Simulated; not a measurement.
Single-point calculation, with input and output: Cs2P3

- system: Cs2P3 (10 atoms in the cell)
- method: DFT PBE, scalar-relativistic, plane waves, PAW, no spin polarisation

The structure derives from an entry of the Crystallography Open Database. It belongs to a series of runs on one base structure; here: structure reported for this formula (Fmmm, No. 69). Figures and captions count atoms from 1; the log counts them from 0 in places.

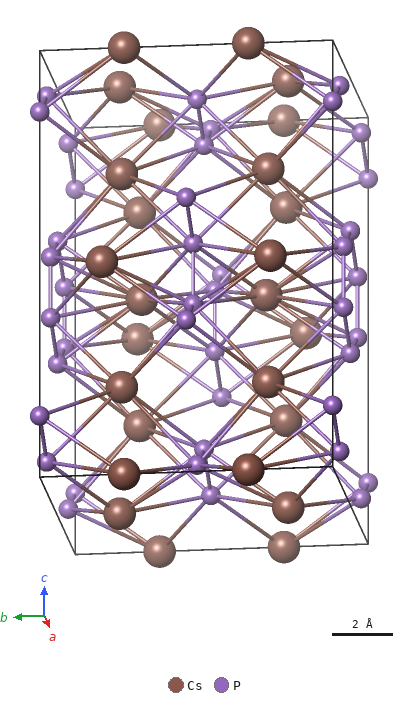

Figure 1. The structure as given in the input (ball-and-stick view of the cell 4 times as large as that of the calculation, set on its symmetry axes, seen at an oblique angle).

**Input**
```yaml
crystal:
  lattice:
    - [0.0, 4.986, 7.4995]
    - [4.719, 0.0, 7.4995]
    - [4.719, 4.986, 0.0]
  atoms:
    - { symbol: Cs, position: [0.25, 0.25, 0.25] }
    - { symbol: Cs, position: [0.75, 0.75, 0.75] }
    - { symbol: Cs, position: [0.71227, 0.28773, 0.71227] }
    - { symbol: Cs, position: [0.28773, 0.71227, 0.28773] }
    - { symbol: P, position: [0.733, 0.1246, 0.267] }
    - { symbol: P, position: [0.8754, 0.267, 0.1246] }
    - { symbol: P, position: [0.267, 0.8754, 0.733] }
    - { symbol: P, position: [0.1246, 0.733, 0.8754] }
    - { symbol: P, position: [0.8565, 0.8565, 0.1435] }
    - { symbol: P, position: [0.1435, 0.1435, 0.8565] }
basis:
  ecutwfc: 420
kpoints:
  mp_grid: { grid: [4, 4, 4] }
hamiltonian:
  xc: pbe
scf:
  occupations: { method: gaussian, width: 0.1 }
  lower_state_search: "off"
output:
  forces: true
  stress: true
  eigenvalues: true
```

Run on 1 thread of Intel Xeon (Sapphire Rapids), 32 GiB of memory available, shared host.

Launch command:
```bash
dft run input.yaml --threads 1 --pin off --max-ram 2560MiB --backend cpu --events-out ev --progress --plain --runs-dir out
```

**The program's output**
```
Engine: dft, x86_64-unknown-linux-gnu
Pseudopotentials: kind: paw
Pseudopotential: Cs, paw, valence charge 9, recommended cutoff 420 eV (normal), Cs.paw
Pseudopotential: P, paw, valence charge 5, recommended cutoff 420 eV (normal), P.paw
Functional definition: PBE
  parameter kappa = 0.804
  parameter beta = 0.06672455060314922
  exchange = pbe_x(kappa = kappa, mu = beta*pi^2/3)
  correlation = pbe_c(beta = beta)
Crystal: 10 atoms, lattice volume = 352.910 Å³
Basis set: ecut = 420 eV, 6907 PW (Γ), exchange–correlation on 128×120×96 points (8 copies of the dense FFT grid, shifted against one another)
Bands: 43, of which v1, the nominal top of the filled ones, is band 33 counted from 1 (32 counted from 0)
Symmetry: 8 space group operations
Space group: Fmmm (ITA 69), of the structure as read, at distance tolerance 7.1e-5 Å
k-points: 18 of 64
Non-local potential: Cs, projectors of the file, l = 0: 3, l = 1: 2, l = 2: 2, l = 3: 2
Non-local potential: P, projectors of the file, l = 0: 2, l = 1: 2, l = 2: 2
PAW form: soft (Blöchl's): semilocal exchange-correlation on the pseudo side does not see the compensation charge
PAW one-centre angular grid: Cs, 194 points (default); XC on 64 Gauss nodes
PAW one-centre angular grid: P, 110 points (default); XC on 64 Gauss nodes
Initial density: superposition of atomic densities (neutral atoms: chi_scale 0, normalization atom), corrected by the library's trained network
Initial wavefunctions: pseudopotential atomic-orbital guess
Functional: x = pbe(κ = 0.804, μ = 0.2195149727645171), c = pbe(β = 0.06672455060314922)
SCF iter   1: F=—  HF=-27222.079738 eV  |F-HF|=—  |Δ(HF+E_count)|=         —  Δρ=8.94e-4  dr2=5.01e-3  ethr=1.77e-3  ⟨swp⟩=15.4  Hψ=5387  notcnv=0
preconditioner: auto → Resta (q_TF=auto, 2.063 Å⁻¹)  ε∞=3.5  [insulator: Δε(μ)=0.832 eV  Ē_g=9.435 eV  σ=0.100 eV  W_gap=1.00  n_scr=52 (ndim 8)  ℏωp=15.1 eV  f_vac=0.051  D(μ)=0.00/eV (n_scr^D=0)  ε∞_Penn≈3.5]
SCF iter   2: F=—  HF=-27222.078541 eV  |F-HF|=—  |Δ(HF+E_count)|=   1.20e-3  Δρ=4.72e-4  dr2=1.27e-3  ethr=7.59e-6  ⟨swp⟩=2.9  Hψ=1633  notcnv=0  defer=5
SCF iter   3: F=—  HF=-27222.078849 eV  |F-HF|=—  |Δ(HF+E_count)|=   3.08e-4  Δρ=1.39e-4  dr2=1.89e-4  ethr=1.93e-6  ⟨swp⟩=2.0  Hψ=1179  notcnv=0  defer=1
automatic band count: iteration 3 solves 42 bands in place of 43: the levels show a gap, and the empty bands left out lie too high to hold charge; the band table lists the bands solved (type scf.n_extra_bands for more)
SCF iter   4: F=—  HF=-27222.078892 eV  |F-HF|=—  |Δ(HF+E_count)|=   4.28e-5  Δρ=5.35e-5  dr2=1.96e-5  ethr=2.87e-7  ⟨swp⟩=3.5  Hψ=1380  notcnv=0  defer=1
SCF iter   5: F=—  HF=-27222.078914 eV  |F-HF|=—  |Δ(HF+E_count)|=   2.17e-5  Δρ=1.76e-5  dr2=1.84e-6  ethr=2.97e-8  ⟨swp⟩=2.1  Hψ=1162  notcnv=0  defer=1
SCF iter   6: F=—  HF=-27222.078917 eV  |F-HF|=—  |Δ(HF+E_count)|=   2.67e-6  Δρ=4.05e-6  dr2=1.07e-7  ethr=2.78e-9  ⟨swp⟩=2.1  Hψ=1263  notcnv=0  defer=1
SCF iter   7: F=-27222.078917 eV  HF=-27222.078917 eV  |F-HF|=6.48e-9  |Δ(HF+E_count)|=   1.60e-7  Δρ=1.20e-6  dr2=1.14e-8  ethr=1.52e-10  ⟨swp⟩=15.2  Hψ=4271  notcnv=0
SCF 1 converged in 7 iterations: F = -27222.078917 eV  dr2 = 1.14e-8
  greatest PAW one-centre occupation: 0.926 electrons in one spin orbital (limit 2), on the Cs atom at site 1 (counted from 0), in its partial waves of l = 0
```

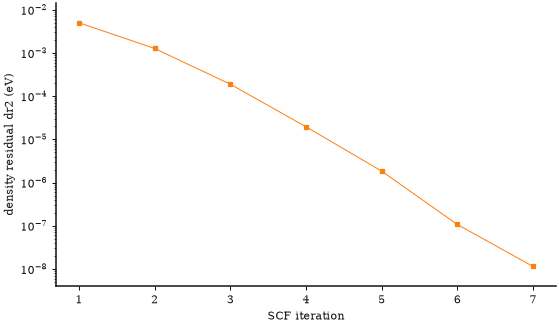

Figure 2. Convergence of the self-consistent field: density residual dr2 against the SCF iteration. The residual falls at every step.

```
SCF converged after 7 iterations
Free energy (F): -27222.078917 eV
Harris-Foulkes:  -27222.078917 eV  (|F-HF|=6.48e-9)
Internal energy: -27222.078917 eV  (E = F + TS)
E sigma→0 (E₀):  -27222.078917 eV
Fermi energy:    5.968670 eV
--- Per-component energies (eV) ---
  E_band       = -213.670385
  E_kinetic    = 995.904084
  E_local      = -1691.370897  (includes V_loc(G=0)·N_el)
  E_nonlocal   = 324.137877
  E_hartree    = 579.906082
  E_xc         = -1069.193378
  E_vxc        = -874.190161  (∫ρ·V_xc dr)
  E_paw        = -23682.869135  (= ΣΔE_a)
  E_vpaw       = -127.962238  (= ΣTr[D̂ρ^β])
  E_aug_tail   = 0.000013  (compensation charges beyond the density's cutoff)
  E_ewald      = -2678.593562
  E_smearing   = -0.000000  (= −TS)
  E_closure    = -0.000000  (closes the sum)
  Σ components = -27222.078917   (vs F -27222.078917, Δ=0.00e0)
--- Forces (eV/Å), atoms counted from 1 ---
  atom   1  Cs    -0.00000000     0.00000000     0.00000000
  atom   2  Cs     0.00000000     0.00000000     0.00000000
  atom   3  Cs     0.00000000     0.06676769     0.00000000
  atom   4  Cs     0.00000000    -0.06676769     0.00000000
  atom   5  P      0.28146603     0.00000000    -0.21335565
  atom   6  P      0.28146603     0.00000000     0.21335565
  atom   7  P     -0.28146603     0.00000000     0.21335565
  atom   8  P     -0.28146603     0.00000000    -0.21335565
  atom   9  P      0.00000000     0.00000000    -0.33520731
  atom  10  P      0.00000000     0.00000000     0.33520731
  max |Σ_I F_I| component: 5.55e-17 eV/Å
--- Stress (GPa, compression-positive) ---
        1.614964       0.000000       0.000000
        0.000000       0.674017       0.000000
        0.000000       0.000000       1.759349
  P = ⅓ Tr σ = 1.3494 GPa (13.494 kbar)
--- Band table (eV; the first three rows and the last of 18) ---
  k-point 0: bands = ["-16.9209", "-16.8932", "-16.6152", "-16.5721", "-7.8892", "-6.6800", "-6.5746", "-4.3451", "-4.0843", "-4.0072", "-3.9714", "-3.8634", "-3.7551", "-3.7336", "-3.4533", "-3.4294", "-3.4202", "-3.4135", "-3.3600", "-3.3581", "-3.0905", "-0.0840", "0.0186", "1.4216", "2.3173", "2.8756", "3.0556", "3.1126", "3.2924", "3.4489", "3.4931", "4.5613", "5.1900", "6.7756", "7.0154", "7.3072", "7.3660", "7.7302", "7.7893", "8.8278", "8.8457", "8.8460"]
  k-point 1: bands = ["-16.9163", "-16.8968", "-16.6116", "-16.5761", "-7.9178", "-6.6678", "-6.6074", "-4.2921", "-4.0902", "-4.0250", "-3.8874", "-3.8207", "-3.7919", "-3.7362", "-3.5548", "-3.4655", "-3.4077", "-3.3856", "-3.3362", "-3.1907", "-3.1656", "-0.0780", "0.0188", "1.4676", "2.1903", "2.8669", "2.9566", "3.0360", "3.1696", "3.4301", "3.4982", "4.8432", "5.1408", "6.9421", "7.0745", "7.2664", "7.3668", "7.9591", "8.2030", "8.4709", "8.7512", "8.8865"]
  k-point 2: bands = ["-16.9060", "-16.9060", "-16.6069", "-16.5813", "-7.9459", "-6.6559", "-6.6381", "-4.2328", "-4.1145", "-3.8921", "-3.8885", "-3.8618", "-3.7813", "-3.7429", "-3.6912", "-3.4635", "-3.4154", "-3.3250", "-3.2582", "-3.2387", "-3.1040", "-0.0668", "0.0177", "1.5357", "2.0003", "2.8334", "2.8969", "2.9324", "3.0983", "3.4130", "3.5274", "5.1038", "5.1720", "6.7432", "6.9957", "7.3831", "7.8945", "7.9516", "8.4182", "8.5033", "8.8702", "8.9196"]
  k-point 17: bands = ["-16.9176", "-16.8933", "-16.6190", "-16.5721", "-7.9108", "-6.6286", "-6.6038", "-4.0193", "-3.9888", "-3.8818", "-3.8491", "-3.7996", "-3.7615", "-3.7200", "-3.6503", "-3.5557", "-3.5276", "-3.4829", "-3.4782", "-3.3981", "-3.3713", "-0.0626", "0.1102", "1.7497", "2.2705", "2.5750", "2.9302", "3.1118", "3.2384", "3.3275", "3.4747", "5.0903", "5.3391", "6.7973", "7.3343", "7.4027", "7.6274", "8.3084", "8.6183", "8.7616", "9.0162", "9.0238"]
```

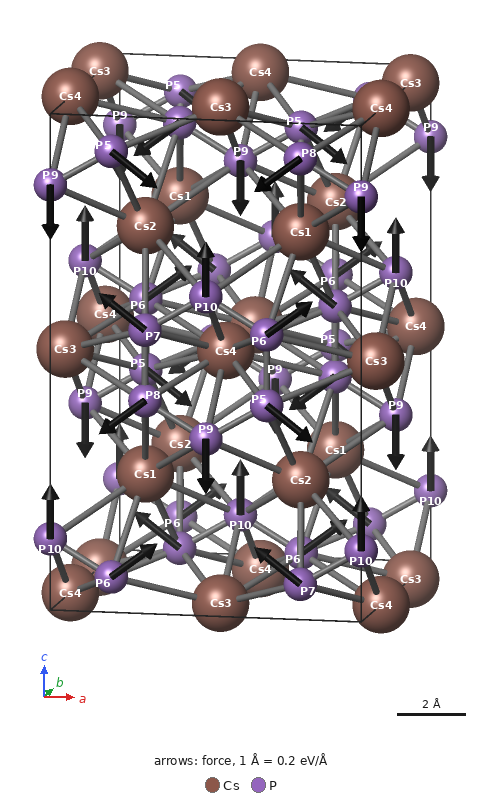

Figure 3. Forces on the atoms as black arrows (ball-and-stick view of the cell 4 times as large as that of the calculation, set on its symmetry axes, seen slightly off an axis; atoms are numbered from 1 in the order of the input). The largest act on P5, P6, P7, P8 (0.35 eV/Å); P9, P10 (0.34 eV/Å). The geometry is not a stationary point of this energy.

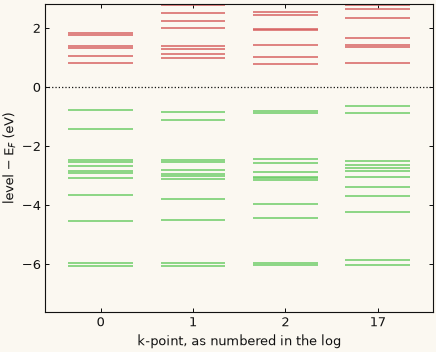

Figure 4. Kohn–Sham levels near the Fermi level (dotted) at the few k-points that the log prints; levels within 0.02 eV of each other stand side by side. Among these points the highest filled and lowest empty levels are 1.40 eV apart; the gap on the full mesh, 0.85 eV, has an edge at a point that isn't printed.

**Summary**

```json
{"quantity": "outcome", "value": "converged"}
{"quantity": "space group (tolerance 0.01 Å)", "value": "Fmmm (69)"}
{"quantity": "electrons treated", "value": "66"}
{"quantity": "free energy", "value": "−27222.0789 eV"}
{"quantity": "Fermi energy", "value": "5.969 eV"}
{"quantity": "gap on the k-point mesh", "value": "0.85 eV"}
{"quantity": "pressure", "value": "1.35 GPa"}
{"quantity": "largest force (length of the vector)", "value": "0.353 eV/Å"}
{"quantity": "wall time", "value": "18 s"}
{"quantity": "peak memory", "value": "0.7 GiB"}
```
